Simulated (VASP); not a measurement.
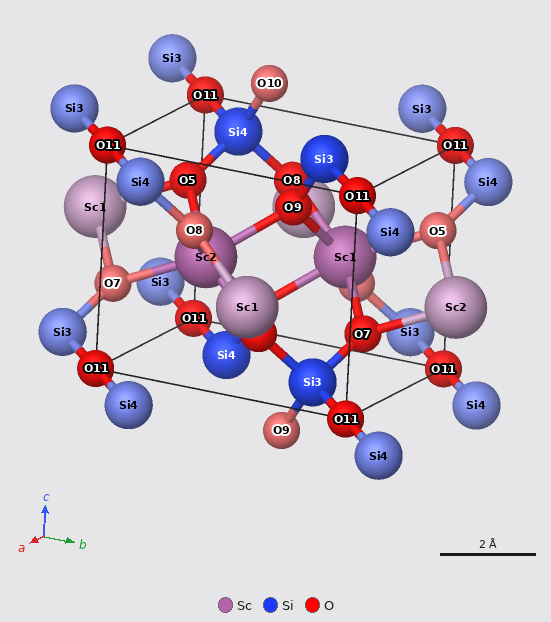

Figure 1. The structure as given in the input (ball-and-stick view of the cell of the calculation, seen slightly off an axis; neighbours outside the cell are drawn fainter; atoms are numbered from 1 in the order of the input). An atom can appear more than once, as a periodic image. Near neighbours in the periodic cell (some may lie outside the picture): Sc has 6 O at 2.14 to 2.21 Å; Si has 4 O at 1.55 to 1.65 Å; O has 2 Sc at 2.14 to 2.21 Å and 1 Si at 1.62 to 1.65 Å; O has 2 Si at 1.55 Å.

Sc$_{2}$Si$_{2}$O$_{7}$: dielectric calculation (part 1 of 2)

The run: dielectric calculation of Sc$_{2}$Si$_{2}$O$_{7}$ (C2/m, 11 atoms in the cell). Method and program: Kohn-Sham DFT of a periodic cell, LDA, VASP PAW LDA potentials, recommended, no spin polarisation (VASP 6.6.1).

The structure derives from an entry of the Crystallography Open Database. It belongs to a series of runs on one base structure; here: grid = ENCUT=500 k=2x2x3 EDIFF=1e-08 PREC=Accurate LREAL=False SIGMA=0.01.

## INCAR
```
  PREC = Accurate
  ENCUT = 500
  EDIFF = 1E-8
  ISMEAR = 0
  SIGMA = 0.01
  LREAL = F
  LASPH = T
  NELM = 100
  ALGO = Normal
  ISIF = 2
  LWAVE = F
  LCHARG = F
  LEPSILON = T
```

## KPOINTS
```
Automatic mesh
0
Gamma
  2 2 3
```

## POSCAR
```
Sc2Si2O7
1.0
    3.2800000000     -4.2900000000      0.0000000000
    3.2800000000      4.2900000000      0.0000000000
   -1.0767443201      0.0000000000      4.6160829357
Sc Si O
2 2 7
Direct
    0.3000000000      0.7000000000      0.5000000000
    0.7000000000      0.3000000000      0.5000000000
    0.7780000000      0.7780000000      0.0640000000
    0.2220000000      0.2220000000      0.9360000000
    0.4000000000      0.1000000000      0.7310000000
    0.9000000000      0.6000000000      0.2690000000
    0.6000000000      0.9000000000      0.2690000000
    0.1000000000      0.4000000000      0.7310000000
    0.5970000000      0.5970000000      0.7670000000
    0.4030000000      0.4030000000      0.2330000000
    0.0000000000      0.0000000000      0.0000000000
```

Machine: 1 thread of Intel Xeon (Sapphire Rapids), 64 GiB of memory available, shared host.

Launched with:
```bash
cat potpaw_LDA.64/Sc_sv/POTCAR potpaw_LDA.64/Si/POTCAR potpaw_LDA.64/O/POTCAR > POTCAR
mpirun -np 1 vasp_std > vasp.out
```

## OSZICAR
```
N       E                     dE             d eps       ncg     rms          rms(c)
DAV:   1     0.117348386264E+04    0.11735E+04   -0.32846E+04   524   0.170E+03
DAV:   2     0.122419100171E+03   -0.10511E+04   -0.10353E+04   604   0.584E+02
DAV:   3    -0.104305982942E+03   -0.22673E+03   -0.22303E+03   838   0.243E+02
DAV:   4    -0.118550321749E+03   -0.14244E+02   -0.14209E+02   808   0.734E+01
DAV:   5    -0.118841211790E+03   -0.29089E+00   -0.29015E+00   848   0.128E+01    0.293E+01
DAV:   6    -0.100459279855E+03    0.18382E+02   -0.87377E+01   776   0.663E+01    0.124E+01
DAV:   7    -0.100551045405E+03   -0.91766E-01   -0.68941E+00   856   0.181E+01    0.647E+00
DAV:   8    -0.100349446096E+03    0.20160E+00   -0.12780E+00   736   0.599E+00    0.164E+00
DAV:   9    -0.100302376139E+03    0.47070E-01   -0.28766E-01   840   0.344E+00    0.465E-01
DAV:  10    -0.100301631384E+03    0.74476E-03   -0.51851E-02   832   0.217E+00    0.339E-01
[... 132 further cycles ...]
RMM:   9    -0.956900888702E+00   -0.36019E-03   -0.62714E-05  1023   0.283E-02    0.720E-03
RMM:  10    -0.956818790863E+00    0.82098E-04   -0.24171E-05  1016   0.165E-02    0.112E-03
RMM:  11    -0.956854222942E+00   -0.35432E-04   -0.30257E-05  1008   0.831E-03    0.545E-04
RMM:  12    -0.956851822531E+00    0.24004E-05   -0.24276E-05  1016   0.602E-03    0.598E-04
RMM:  13    -0.956858018735E+00   -0.61962E-05   -0.26934E-05  1018   0.665E-03    0.123E-04
RMM:  14    -0.956859315876E+00   -0.12971E-05   -0.34458E-05  1046   0.650E-03    0.879E-05
RMM:  15    -0.956859739224E+00   -0.42335E-06   -0.35133E-05  1018   0.696E-03    0.285E-05
RMM:  16    -0.956859837936E+00   -0.98712E-07   -0.35616E-05   992   0.700E-03    0.146E-05
RMM:  17    -0.956859115233E+00    0.72270E-06   -0.31175E-05   981   0.712E-03    0.133E-05
RMM:  18    -0.956859466493E+00   -0.35126E-06   -0.34559E-05   976   0.720E-03    0.738E-06
```

## Parts of OUTCAR
```
PREC = Accurate
   ENCUT = 500
   EDIFF = 1E-8
   ISMEAR = 0
   LREAL = F
   LASPH = T
   NELM = 100
   ISIF = 2
   LEPSILON = T

 Found      6 irreducible k-points:

 Following reciprocal coordinates:
            Coordinates               Weight
  0.000000  0.000000  0.000000      1.000000
  0.500000  0.000000 -0.000000      2.000000
  0.500000  0.500000 -0.000000      1.000000
  0.000000  0.000000  0.333333      2.000000
  0.500000  0.000000  0.333333      4.000000
  0.500000  0.500000  0.333333      2.000000
   k-points           NKPTS =      6   k-points in BZ     NKDIM =      6   number of bands    NBANDS=     43
   number of dos      NEDOS =    301   number of ions     NIONS =     11
   total plane-waves  NPLWV =  57600
   dimension x,y,z NGX =    40 NGY =   40 NGZ =   36
   dimension x,y,z NGXF=    80 NGYF=   80 NGZF=   72
   ions per type =               2   2   7
   NGX,Y,Z   is equivalent  to a cutoff of  12.31, 12.31, 12.63 a.u.
   NGXF,Y,Z  is equivalent  to a cutoff of  24.63, 24.63, 25.25 a.u.
 SYSTEM =  unknown system
   PREC   = accura    normal or accurate (medium, high low for compatibility)
   ISTART =      0    job   : 0-new  1-cont  2-samecut
   ICHARG =      2    charge: 1-file 2-atom 10-const
   ISPIN  =      1    spin polarized calculation?
   LNONCOLLINEAR =      F non collinear calculations
   LSORBIT =      F    spin-orbit coupling
   LASPH  =      T    aspherical Exc in radial PAW
   ENCUT  =  500.0 eV  36.75 Ry    6.06 a.u.   9.85  9.85  8.64*2*pi/ulx,y,z
   NELM   =    100;   NELMIN=  2; NELMDL= -5     # of ELM steps
   EDIFF  = 0.1E-07   stopping-criterion for ELM
   LREAL  =      F    real-space projection
   EDIFFG = 0.1E-06   stopping-criterion for IOM
   NSW    =      0    number of steps for IOM
   IBRION =     -1    ionic relax: 0-MD 1-quasi-New 2-CG
   NFREE  =      0    steps in history (QN), initial steepest desc. (CG)
   ISIF   =      2    stress and relaxation
   ISYM   =      2    0-nonsym 1-usesym 2-fastsym
   POTIM  = 0.5000    time-step for ionic-motion
   TEBEG  =    0.0;   TEEND  =   0.0 temperature during run
   PSTRESS=    0.0 pullay stress
   NELECT =      72.0000    total number of electrons
   NUPDOWN=      -1.0000    fix difference up-down
   EMIN   =  10.00;   EMAX   =-10.00  energy-range for DOS
   EFERMI =   0.00;   METHOD = LEGACY
   ISMEAR =     0;   SIGMA  =   0.01  broadening in eV -4-tet -1-fermi 0-gaus
   EFERMI_NEDOS =   21; number of points for ismear=-14 and -15
   IALGO  =     38    algorithm
   IMIX   =      4    mixing-type and parameters
     AMIX     =   0.40;   BMIX     =  1.00
     AMIX_MAG =   1.60;   BMIX_MAG =  1.00
  volume/ion in A,a.u.               =      11.81        79.70
  Fermi-wavevector in a.u.,A,eV,Ry     =   1.344748  2.541204 24.604040  1.808346
  Thomas-Fermi vector in A             =   2.472716
   LORBIT       =      0    0 simple, 1 ext, 2 COOP (PROOUT), +10 PAW based schemes
   GGA     = CA    functional components
   LHFCALC =     F    Hartree Fock is set to
   AEXX    =    0.0000 exact exchange contribution
   IVDW    =     0    specifies the selected vdW correction
   LEPSILON=     T    determine dielectric tensor
   LRPA    =     F    only Hartree local field effects (RPA)
 non-spin polarized calculation
 Gauss-broadening in eV      SIGMA  =   0.01
  energy-cutoff  :      500.00
  volume of cell :      129.91
 maximum number of plane-waves:      3312
 NGX is ok and might be reduce to    40
   NGX = 19   NGY = 19   NGZ = 17

--------------------------------------- Ionic step        1  -------------------------------------------

 number of electron      72.0000023 magnetization

 E-fermi :   2.3783     XC(G=0): -10.8439     alpha+bet :-11.6878

 val. band max:        2.3075430626   @ k =   0.0000   0.0000   0.0000
 cond. band min:       6.3991870695   @ k =   0.5000   0.5000  -0.0000
 fundamental gap:      4.0916440069
 Fermi energy:         2.3782927020

 k-point     1 :       0.0000    0.0000    0.0000
  band No.  band energies     occupation
      1     -44.9026      2.00000
      2     -44.8783      2.00000
      3     -23.9770      2.00000
      4     -23.9519      2.00000
      5     -23.9393      2.00000
      6     -23.8572      2.00000
      7     -23.8292      2.00000
      8     -23.7488      2.00000
      9     -17.1140      2.00000
     10     -15.1538      2.00000
     11     -14.7727      2.00000
     12     -13.9022      2.00000
     13     -13.8038      2.00000
     14     -13.7573      2.00000
     15     -13.7030      2.00000
     16      -6.0436      2.00000
     17      -3.5764      2.00000
     18      -2.4039      2.00000
     19      -2.2138      2.00000
     20      -2.2116      2.00000
     21      -1.7333      2.00000
     22      -1.4055      2.00000
     23      -1.3022      2.00000
     24      -1.0953      2.00000
     25      -0.0522      2.00000
     26      -0.0370      2.00000
     27       0.0314      2.00000
     28       0.3838      2.00000
     29       0.4322      2.00000
     30       0.7206      2.00000
     31       1.3987      2.00000
     32       1.5253      2.00000
     33       1.6335      2.00000
     34       1.8403      2.00000
     35       2.0353      2.00000
     36       2.3075      2.00000
     37       6.5659      0.00000
     38       6.7100      0.00000
     39       7.1077      0.00000
     40       7.1937      0.00000
     41       7.2102      0.00000
     42       7.4697      0.00000
     43       7.7899      0.00000

 k-point     2 :       0.5000    0.0000   -0.0000
  band No.  band energies     occupation
      1     -44.8943      2.00000
      2     -44.8866      2.00000
      3     -23.9761      2.00000
      4     -23.9190      2.00000
      5     -23.8900      2.00000
      6     -23.8789      2.00000
      7     -23.8488      2.00000
      8     -23.7995      2.00000
      9     -17.0108      2.00000
     10     -15.4159      2.00000
     11     -14.4300      2.00000
     12     -14.0062      2.00000
     13     -13.8736      2.00000
     14     -13.7751      2.00000
     15     -13.7238      2.00000
     16      -6.1895      2.00000
     17      -2.9119      2.00000
     18      -2.7649      2.00000
     19      -2.3607      2.00000
     20      -2.1389      2.00000
     21      -1.5953      2.00000
     22      -0.9208      2.00000
     23      -0.8734      2.00000
     24      -0.6247      2.00000
     25      -0.6028      2.00000
     26      -0.3115      2.00000
     27      -0.2728      2.00000
     28       0.1428      2.00000
     29       0.5906      2.00000
     30       0.6850      2.00000
     31       1.1984      2.00000
     32       1.4396      2.00000
     33       1.5062      2.00000
     34       1.6415      2.00000
     35       1.9703      2.00000
     36       2.1513      2.00000
     37       6.6031      0.00000
     38       6.7452      0.00000
     39       6.9424      0.00000
     40       7.2176      0.00000
     41       7.4147      0.00000
     42       7.4866      0.00000
     43       8.4669      0.00000

 k-point     3 :       0.5000    0.5000   -0.0000
  band No.  band energies     occupation
      1     -44.8948      2.00000
      2     -44.8861      2.00000
      3     -23.9916      2.00000
      4     -23.9784      2.00000
      5     -23.9039      2.00000
      6     -23.8931      2.00000
      7     -23.8103      2.00000
      8     -23.7372      2.00000
      9     -17.0222      2.00000
     10     -14.8643      2.00000
     11     -14.7747      2.00000
     12     -14.0943      2.00000
     13     -14.0215      2.00000
     14     -13.9433      2.00000
     15     -13.6153      2.00000
     16      -6.0136      2.00000
     17      -2.9532      2.00000
     18      -2.4214      2.00000
     19      -2.3972      2.00000
     20      -2.0450      2.00000
     21      -1.6182      2.00000
     22      -1.2351      2.00000
     23      -0.9377      2.00000
     24      -0.8062      2.00000
     25      -0.4484      2.00000
     26      -0.3591      2.00000
     27       0.0884      2.00000
     28       0.2604      2.00000
     29       0.7844      2.00000
     30       0.8669      2.00000
     31       0.9977      2.00000
     32       1.1525      2.00000
     33       1.2765      2.00000
     34       1.5295      2.00000
     35       1.8768      2.00000
     36       2.0858      2.00000
     37       6.3992      0.00000
     38       6.8953      0.00000
     39       6.9385      0.00000
     40       7.1840      0.00000
     41       7.2105      0.00000
     42       7.4343      0.00000
     43       8.2954      0.00000

 k-point     4 :       0.0000    0.0000    0.3333
  band No.  band energies     occupation
      1     -44.9024      2.00000
      2     -44.8783      2.00000
      3     -23.9761      2.00000
      4     -23.9517      2.00000
      5     -23.9476      2.00000
      6     -23.8585      2.00000
      7     -23.8285      2.00000
      8     -23.7486      2.00000
      9     -17.0507      2.00000
     10     -14.9693      2.00000
     11     -14.7237      2.00000
     12     -14.2173      2.00000
     13     -13.8696      2.00000
     14     -13.7966      2.00000
     15     -13.6740      2.00000
     16      -6.1758      2.00000
     17      -2.9307      2.00000
     18      -2.7393      2.00000
     19      -2.3923      2.00000
     20      -2.0012      2.00000
     21      -1.7090      2.00000
     22      -1.2517      2.00000
     23      -0.8831      2.00000
     24      -0.8030      2.00000
     25      -0.3101      2.00000
     26      -0.2037      2.00000
     27       0.1427      2.00000
     28       0.2482      2.00000
     29       0.3628      2.00000
     30       0.8060      2.00000
     31       0.8803      2.00000
     32       1.1700      2.00000
     33       1.6165      2.00000
     34       1.8648      2.00000
     35       2.0862      2.00000
     36       2.3010      2.00000
     37       6.8517      0.00000
     38       6.8852      0.00000
     39       7.0365      0.00000
     40       7.0924      0.00000
     41       7.2472      0.00000
     42       7.3004      0.00000
     43       8.4201      0.00000
```

The VASP run behind this (11 atoms in its input) needed 4.7 min on one MPI rank of Intel Xeon Platinum 8488C (Sapphire Rapids). The machine was shared with other jobs, which can slow a run.
